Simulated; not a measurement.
# How Be₂C absorbs light

Be₂C in the cubic space group Fm3̄m, a = 4.330 Å. The program computed the response with PBE, for independent particles, on a mesh of 14 × 14 × 14 k-points, with Gaussian lines of 0.25 eV full width. The curve follows from the dielectric function.

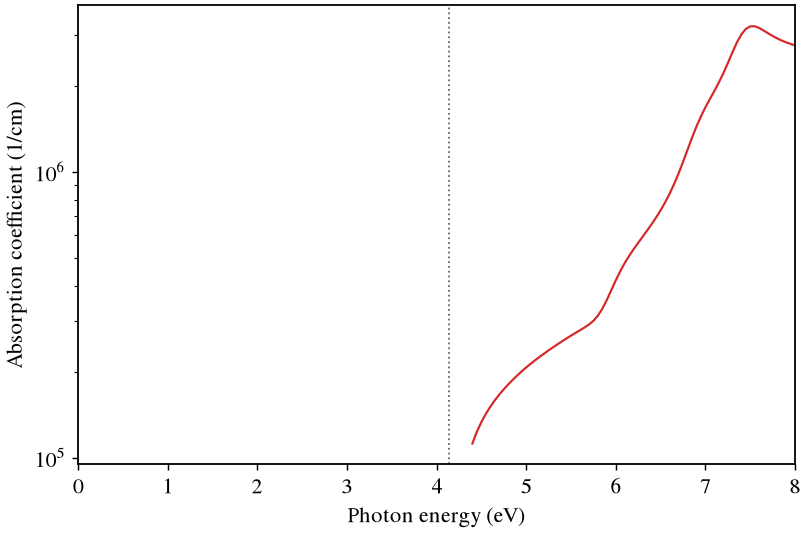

The dotted line marks the smallest vertical gap on the mesh, 4.14 eV. The absorption curve is drawn from 4.4 eV on, since nearer the gap the width of the lines shapes it. At 5.5 eV the coefficient is 270000 per cm, so the intensity falls to 1/e within 37.4 nm.

Weak waves in the curves can still stem from the k-mesh. Excitons are missing, so measured absorption is stronger near its onset. Local fields are left out too. The smallest gap of all, 1.31 eV on the mesh, is indirect; the weak absorption that sets in there needs phonons and is missing here. PBE as a rule gives too small gaps, so direct absorption probably starts at a higher energy in the real crystal.

The run (SCF and optical response, PBE, Be2C, 3 atoms, k-mesh 9×9×9, cutoff 420 eV, dense mesh 14×14×14) took 2.1 s on 4 threads of Arm Neoverse V2, shared host.
